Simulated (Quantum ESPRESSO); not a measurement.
# Angle-resolved view of trilayer ABC graphene, part 2 of 7

Wanted: the bands by layer, the work function or ionisation potential, and valence spectra of trilayer ABC graphene.

From the literature, measured:
- Work function, 3 ML region: 4.45 eV (threshold X-PEEM, erfc fit, Schottky corrected; furnace (CCS) grown on 6H-SiC(000-1), 3 ML region; local micron-scale region on SiC; graphene electron-doped by interface charge transfer; Schottky-corrected threshold). “Microscopic correlation between chemical and electronic states in epitaxial graphene on SiC(000-1)”, 2011, arxiv:1104.1359.

Quantum ESPRESSO 7.5; DFT, PBEsol, plane waves, ultrasoft GBRV pseudopotentials, scalar-relativistic.

So far, gap on the k-mesh (eV): step 2 (the crystal that the slab is cut from) 0.765.

## Step 3: Relaxation

System of this step: C. The cell holds 6 atoms: 6 C. Cell: a = 2.456 Å, b = 2.456 Å, c = 21.748 Å, α = 90.0°, β = 90.0°, γ = 120.0°. It derives from C. How the cell was made: sheets cut from a layered crystal; 3 sheets. Regions: L1, 2 atoms (2 C); L2, 2 atoms (2 C); L3, 2 atoms (2 C). Vacuum lies along c.

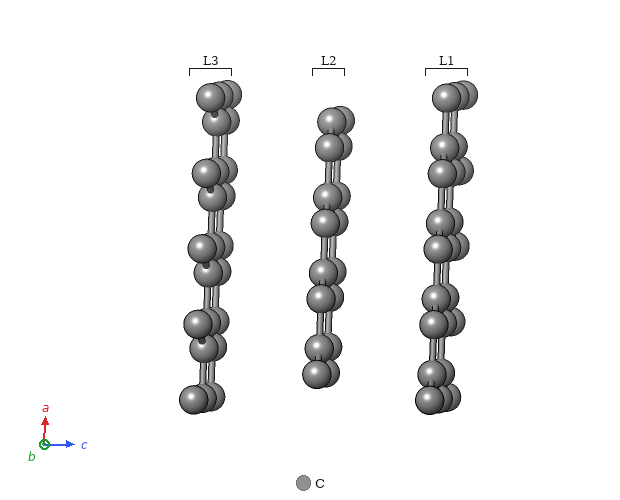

The cell of this step (carbon grey). Bonds to atoms that aren't drawn are left out. 4×2×1 cells are drawn. Some periodic images of atoms are drawn too.

The cut or typed positions aren't at rest, and spectra shift with geometry, so the relaxation comes first. A dispersion term is on, which sets the spacing of the sheets.

relax.in reads:

```
&control
  calculation = 'relax'
  prefix = 'pes'
  outdir = './tmp'
  pseudo_dir = './pp'
  tprnfor = .true.
  nstep = 45
  forc_conv_thr = 0.00117
/
&system
  ibrav = 0
  nat = 6
  ntyp = 1
  ecutwfc = 40.0
  ecutrho = 200.0
  occupations = 'smearing'
  nbnd = 20
  smearing = 'fd'
  degauss = 0.00367
  vdw_corr = 'dft-d3'
  dftd3_version = 4
/
&electrons
  conv_thr = 6e-09
  mixing_beta = 0.3
  electron_maxstep = 120
  mixing_mode = 'local-TF'
/
&ions
/
ATOMIC_SPECIES
C 12.0110 c_pbesol_v1.2.uspp.F.UPF
CELL_PARAMETERS angstrom
 2.456057423 0.000000000 0.000000000
 -1.228028711 2.127008121 0.000000000
 0.000000000 0.000000000 21.747575083
ATOMIC_POSITIONS crystal
C 0.000000000 0.000000000 0.655133965
C 0.333333333 0.666666667 0.652671521
C 0.333333333 0.666666667 0.501231222
C 0.666666667 0.333333333 0.498768778
C 0.666666667 0.333333333 0.347328479
C 0.000000000 0.000000000 0.344866035
K_POINTS automatic
18 18 1 0 0 0
```

On the command line:

```bash
$ OMP_NUM_THREADS=1 mpirun -n 8 pw.x -nk 8 -in relax.in > relax.out
```

Output:

```text
[banner, memory and clock lines left out]
Program PWSCF v.7.5 starts

          URL

     Message from routine setup:
     using ibrav=0 with symmetry is DISCOURAGED, use correct ibrav instead

     G-vector sticks info

     bravais-lattice index     =            0
     lattice parameter (alat)  =       4.6413  a.u.
     unit-cell volume          =     766.6817 (a.u.)^3
     number of atoms/cell      =            6
     number of atomic types    =            1
     number of electrons       =        24.00
     number of Kohn-Sham states=           20
     kinetic-energy cutoff     =      40.0000  Ry
     charge density cutoff     =     200.0000  Ry
     scf convergence threshold =      6.0E-09
     mixing beta               =       0.3000
     number of iterations used =            8  local-TF  mixing
     energy convergence thresh.=      1.0E-04
     force convergence thresh. =      1.2E-03
     Exchange-correlation= SLA  PW   PSX  PSC
                           (   1   4  10   8   0   0   0)
     nstep                     =           45

     celldm(1)=   4.641276  celldm(2)=   0.000000  celldm(3)=   0.000000
     celldm(4)=   0.000000  celldm(5)=   0.000000  celldm(6)=   0.000000

     crystal axes: (cart. coord. in units of alat)
               a(1) = (   1.000000   0.000000   0.000000 )
               a(2) = (  -0.500000   0.866025   0.000000 )
               a(3) = (   0.000000   0.000000   8.854669 )

     reciprocal axes: (cart. coord. in units 2 pi/alat)
               b(1) = (  1.000000  0.577350 -0.000000 )
               b(2) = (  0.000000  1.154701  0.000000 )
               b(3) = (  0.000000 -0.000000  0.112935 )

     PseudoPot. # 1 for C  read from file:
     ./pp/c_pbesol_v1.2.uspp.F.UPF
     Pseudo is Ultrasoft + core correction, Zval =  4.0
     Generated by new atomic code, or converted to UPF format
     Using radial grid of  721 points,  4 beta functions with:
                l(1) =   0
                l(2) =   0
                l(3) =   1
                l(4) =   1
     Q(r) pseudized with  8 coefficients,  rinner =    1.100   1.100   1.100

     atomic species   valence    mass     pseudopotential
     C                 4.00    12.01100     C ( 1.00)

     12 Sym. Ops., with inversion, found

   Cartesian axes

     site n.     atom                  positions (alat units)
         1        C      tau(   1) = (   0.0000000   0.0000000   5.8009943  )
         2        C      tau(   2) = (  -0.0000000   0.5773503   5.7791902  )
         3        C      tau(   3) = (  -0.0000000   0.5773503   4.4382365  )
         4        C      tau(   4) = (   0.5000000   0.2886751   4.4164323  )
         5        C      tau(   5) = (   0.5000000   0.2886751   3.0754787  )
         6        C      tau(   6) = (   0.0000000   0.0000000   3.0536745  )

     DFT-D3 Dispersion Correction (3-body terms):
       Reference C6 values for interpolation:

         atom   Coordination number   C6
         C          0.000            98.23
         C          0.987            86.49
         C          1.998            58.72
         C          2.999            51.56
         C          3.984            36.41

       Values used:

         atom   Coordination number  R0_AB[au]  C6      C8
         C          3.330            2.750     47.96   1387.07
         C          3.330            2.750     47.94   1386.49
         C          3.337            2.750     47.80   1382.52
         C          3.337            2.750     47.80   1382.52
         C          3.330            2.750     47.94   1386.49
         C          3.330            2.750     47.96   1387.07

         Molecular C6 ( Ry / a.u.^6 ) =      1724.41

     number of k points=    37  Fermi-Dirac smearing, width (Ry)=  0.0037
                       cart. coord. in units 2pi/alat
        k(    1) = (   0.0000000   0.0000000   0.0000000), wk =   0.0061728
        k(    2) = (   0.0000000   0.0641500   0.0000000), wk =   0.0370370
        k(    3) = (   0.0000000   0.1283001   0.0000000), wk =   0.0370370
        k(    4) = (   0.0000000   0.1924501   0.0000000), wk =   0.0370370
        k(    5) = (   0.0000000   0.2566001   0.0000000), wk =   0.0370370
        k(    6) = (   0.0000000   0.3207501   0.0000000), wk =   0.0370370
        k(    7) = (   0.0000000   0.3849002   0.0000000), wk =   0.0370370
        k(    8) = (   0.0000000   0.4490502   0.0000000), wk =   0.0370370
        k(    9) = (   0.0000000   0.5132002   0.0000000), wk =   0.0370370
        k(   10) = (   0.0000000  -0.5773503   0.0000000), wk =   0.0185185
        k(   11) = (   0.0555556   0.0962250   0.0000000), wk =   0.0370370
        k(   12) = (   0.0555556   0.1603751   0.0000000), wk =   0.0740741
        k(   13) = (   0.0555556   0.2245251   0.0000000), wk =   0.0740741
        k(   14) = (   0.0555556   0.2886751   0.0000000), wk =   0.0740741
        k(   15) = (   0.0555556   0.3528252   0.0000000), wk =   0.0740741
        k(   16) = (   0.0555556   0.4169752   0.0000000), wk =   0.0740741
[...]
k(   30) = (   0.1666667   0.5452753   0.0000000), wk =   0.0740741
        k(   31) = (   0.2222222   0.3849002   0.0000000), wk =   0.0370370
        k(   32) = (   0.2222222   0.4490502   0.0000000), wk =   0.0740741
        k(   33) = (   0.2222222   0.5132002   0.0000000), wk =   0.0740741
        k(   34) = (   0.2222222   0.5773503   0.0000000), wk =   0.0370370
        k(   35) = (   0.2777778   0.4811252   0.0000000), wk =   0.0370370
        k(   36) = (   0.2777778   0.5452753   0.0000000), wk =   0.0740741
        k(   37) = (   0.3333333   0.5773503   0.0000000), wk =   0.0123457

     Dense  grid:    36713 G-vectors     FFT dimensions: (  24,  24, 192)

     Smooth grid:    26313 G-vectors     FFT dimensions: (  20,  20, 180)

     Initial potential from superposition of free atoms

     starting charge      23.9998, renormalised to      24.0000

     negative rho (up, down):  2.862E-04 0.000E+00
     Starting wfcs are   24 randomized atomic wfcs

     per-process dynamical memory:    36.3 Mb

     Self-consistent Calculation

     iteration #  1     ecut=    40.00 Ry     beta= 0.30
     Davidson diagonalization with overlap
     ethr =  1.00E-02,  avg # of iterations =  5.4

     negative rho (up, down):  1.372E-06 0.000E+00

     total energy              =     -69.05045734 Ry
     estimated scf accuracy    <       0.57717574 Ry

     iteration #  2     ecut=    40.00 Ry     beta= 0.30
     Davidson diagonalization with overlap
     ethr =  2.40E-03,  avg # of iterations =  1.5

     total energy              =     -68.82442625 Ry
[...]
iteration # 10     ecut=    40.00 Ry     beta= 0.30
     Davidson diagonalization with overlap
     ethr =  1.33E-11,  avg # of iterations =  1.0

     negative rho (up, down):  1.266E-04 0.000E+00

     total energy              =     -68.88577682 Ry
     estimated scf accuracy    <          2.3E-09 Ry

     iteration # 11     ecut=    40.00 Ry     beta= 0.30
     Davidson diagonalization with overlap
     ethr =  9.52E-12,  avg # of iterations =  2.0

     negative rho (up, down):  1.279E-04 0.000E+00

     End of self-consistent calculation

[...]
k = 0.0000-0.5774 0.0000 (  3292 PWs)   bands (ev):

[...]
the Fermi energy is     0.9206 ev

!    total energy              =     -68.88577681 Ry
     estimated scf accuracy    <          3.1E-10 Ry
     smearing contrib. (-TS)   =      -0.00006382 Ry
     internal energy E=F+TS    =     -68.88571299 Ry

     The total energy is F=E-TS. E is the sum of the following terms:
     one-electron contribution =    -849.07592903 Ry
     hartree contribution      =     431.02547741 Ry
     xc contribution           =     -21.66640427 Ry
     ewald contribution        =     370.86781200 Ry
     DFT-D3 Dispersion         =      -0.03666911 Ry

     convergence has been achieved in  11 iterations

     negative rho (up, down):  1.279E-04 0.000E+00

     Forces acting on atoms (cartesian axes, Ry/au):

     atom    1 type  1   force =     0.00000000    0.00000000   -0.00004907
     atom    2 type  1   force =     0.00000000    0.00000000   -0.00013030
     atom    3 type  1   force =    -0.00000000    0.00000000   -0.00006739
     atom    4 type  1   force =     0.00000000   -0.00000000    0.00006739
     atom    5 type  1   force =     0.00000000    0.00000000    0.00013030
     atom    6 type  1   force =     0.00000000    0.00000000    0.00004907

     Total force =     0.000219     Total SCF correction =     0.000011
     Energy error            =      4.9E-04 Ry
     Gradient error          =      1.3E-04 Ry/Bohr

     number of scf cycles    =   3
     number of bfgs steps    =   2

     energy             old  =     -68.8852854079 Ry
     energy             new  =     -68.8857768136 Ry

     CASE: energy            _new < energy            _old

     new trust radius        =       0.0001312284 bohr
     new conv_thr            =            6.0E-11 Ry

ATOMIC_POSITIONS (crystal)
C                0.0000000000        0.0000000000        0.6539047742
C                0.3333333330        0.6666666670        0.6538803951
C                0.3333333330        0.6666666670        0.5000260903
C                0.6666666670        0.3333333330        0.4999739097
C                0.6666666670        0.3333333330        0.3461196049
C                0.0000000000       -0.0000000000        0.3460952258

     XML data file
     NEW-OLD atomic charge density approx. for the potential

     negative rho (up, down):  1.278E-04 0.000E+00

     per-process dynamical memory:    38.8 Mb

     Self-consistent Calculation

     iteration #  1     ecut=    40.00 Ry     beta= 0.30
     Davidson diagonalization with overlap
     ethr =  1.00E-06,  avg # of iterations =  1.0

     Threshold (ethr) on eigenvalues was too large:
     Diagonalizing with lowered threshold

     Davidson diagonalization with overlap
     ethr =  2.16E-11,  avg # of iterations =  3.0

     negative rho (up, down):  1.279E-04 0.000E+00

     total energy              =     -68.88577686 Ry
     estimated scf accuracy    <          7.4E-09 Ry

     iteration #  2     ecut=    40.00 Ry     beta= 0.30
     Davidson diagonalization with overlap
     ethr =  3.07E-11,  avg # of iterations =  1.0

     negative rho (up, down):  1.279E-04 0.000E+00

     total energy              =     -68.88577686 Ry
     estimated scf accuracy    <          4.2E-09 Ry

     iteration #  3     ecut=    40.00 Ry     beta= 0.30
     Davidson diagonalization with overlap
     ethr =  1.75E-11,  avg # of iterations =  2.0

     negative rho (up, down):  1.279E-04 0.000E+00

     End of self-consistent calculation

[...]
k = 0.0000-0.5774 0.0000 (  3292 PWs)   bands (ev):

[...]
k = 0.1667 0.5453 0.0000 (  3262 PWs)   bands (ev):

[...]
10.9507  11.1694  11.9241  12.0778

          k = 0.2222 0.3849 0.0000 (  3291 PWs)   bands (ev):

[...]
9.3966  10.0438  10.7968  11.2965

          k = 0.2222 0.4491 0.0000 (  3260 PWs)   bands (ev):

[...]
10.5596  11.1212  11.7575  11.9594

          k = 0.2222 0.5132 0.0000 (  3237 PWs)   bands (ev):

[...]
11.5765  11.7834  11.9758  12.3315

          k = 0.2222 0.5774 0.0000 (  3232 PWs)   bands (ev):

   -12.5912 -12.5543 -12.5143 -11.6899 -11.6639 -11.6433  -8.4024  -8.3634
    -8.3230  -0.6722  -0.4396  -0.1634   2.0658   2.1369   2.1584  11.7163
    11.8113  11.9105  12.3631  12.6595

          k = 0.2778 0.4811 0.0000 (  3247 PWs)   bands (ev):

   -13.4407 -13.3673 -13.2927 -10.3597 -10.3299 -10.2989  -8.8503  -8.8277
    -8.8068  -1.3351  -0.8860  -0.4184   2.4823   2.7146   2.9423  11.3801
    11.4472  11.6476  11.8091  12.9219

          k = 0.2778 0.5453 0.0000 (  3229 PWs)   bands (ev):

   -12.4725 -12.4128 -12.3527 -11.1971 -11.1598 -11.1205  -9.2960  -9.2656
    -9.2338  -0.3414  -0.0147   0.3189   1.6318   1.8205   2.0182  11.4116
    11.4944  11.5749  12.8389  13.4243

          k = 0.3333 0.5774 0.0000 (  3213 PWs)   bands (ev):

   -11.6704 -11.6704 -11.6195 -11.6182 -11.5718 -11.5718  -9.7418  -9.7418
    -9.7411   0.5726   0.5726   0.9114   0.9298   1.2674   1.2674  11.2688
    11.3601  11.3601  13.6011  13.6454

     the Fermi energy is     0.9206 ev

!    total energy              =     -68.88577686 Ry
     estimated scf accuracy    <          1.6E-11 Ry
     smearing contrib. (-TS)   =      -0.00006382 Ry
     internal energy E=F+TS    =     -68.88571304 Ry

     The total energy is F=E-TS. E is the sum of the following terms:
     one-electron contribution =    -849.09255851 Ry
     hartree contribution      =     431.03378825 Ry
     xc contribution           =     -21.66640686 Ry
     ewald contribution        =     370.87613355 Ry
     DFT-D3 Dispersion         =      -0.03666947 Ry

     convergence has been achieved in   3 iterations

     negative rho (up, down):  1.279E-04 0.000E+00

     Forces acting on atoms (cartesian axes, Ry/au):

     atom    1 type  1   force =     0.00000000   -0.00000000   -0.00007802
     atom    2 type  1   force =     0.00000000    0.00000000   -0.00010079
     atom    3 type  1   force =     0.00000000    0.00000000   -0.00002123
     atom    4 type  1   force =     0.00000000    0.00000000    0.00002123
     atom    5 type  1   force =    -0.00000000   -0.00000000    0.00010079
     atom    6 type  1   force =    -0.00000000   -0.00000000    0.00007802

     Total force =     0.000183     Total SCF correction =     0.000002
     Energy error            =      4.2E-08 Ry
     Gradient error          =      1.0E-04 Ry/Bohr

     bfgs converged in   4 scf cycles and   3 bfgs steps
     (criteria: energy <  1.0E-04 Ry, force <  1.2E-03 Ry/Bohr)

     End of BFGS Geometry Optimization

     Final energy             =     -68.8857768558 Ry

     File ./tmp/pes.bfgs deleted, as requested
Begin final coordinates

ATOMIC_POSITIONS (crystal)
C                0.0000000000        0.0000000000        0.6539047742
C                0.3333333330        0.6666666670        0.6538803951
C                0.3333333330        0.6666666670        0.5000260903
C                0.6666666670        0.3333333330        0.4999739097
C                0.6666666670        0.3333333330        0.3461196049
C                0.0000000000       -0.0000000000        0.3460952258
End final coordinates

     XML data file, charge density, pseudopotentials, collected wavefunctions

                                        0.00s GPU  (    1016 calls)
```

The job ended after 25 s (8 MPI ranks of Arm Neoverse V2, shared host).

The steps of the relaxation:

```csv
step,energy less that of the first step (eV),largest force (eV/Å)
1,0.0000,0.8983
2,-0.0637,0.2762
3,-0.0703,0.0034
4,-0.0703,0.0026
```

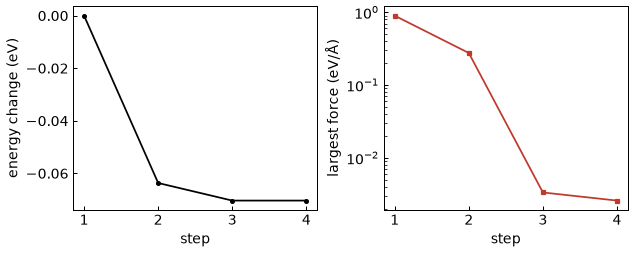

Energy and largest force along the relaxation.

The atoms that moved most (Å):

```csv
atom,dx,dy,dz,length
C6,0.000,0.000,0.027,0.027
C1,0.000,0.000,-0.027,0.027
C2,0.000,0.000,0.026,0.026
C5,0.000,0.000,-0.026,0.026
C3,0.000,0.000,-0.026,0.026
C4,0.000,0.000,0.026,0.026
```

The relaxed structure:

```xyz
6
Lattice="2.4561 0.0000 0.0000 -1.2280 2.1270 0.0000 0.0000 0.0000 21.7476" Properties=species:S:1:pos:R:3
C     0.0000    0.0000   14.2208
C     0.0000    1.4180   14.2203
C     0.0000    1.4180   10.8744
C     1.2280    0.7090   10.8732
C     1.2280    0.7090    7.5273
C     0.0000    0.0000    7.5267
```

This step gave:

```
free energy  : -937.2387 eV
Fermi energy : 0.9206 eV
```

The relaxation ends 12 meV an atom lower, with a largest force of 0.0026 eV/Å.

(Part 2 of 7 ends here.)

[Logs are printed without paths, hosts, clocks, repeated set-up lines and the standing remarks that a program may print on its own settings, such as how far it seeks lower states.]

[Hosts, paths, dates, database ids (printed as entryN), source tags and the programs' standing remarks are cut or masked in the printed files.]

[Maps of the electrostatic potential energy from the unnamed code leave out the sawtooth potential of an applied field or a dipole correction, so their vacuum need not be flat; work functions include it.]
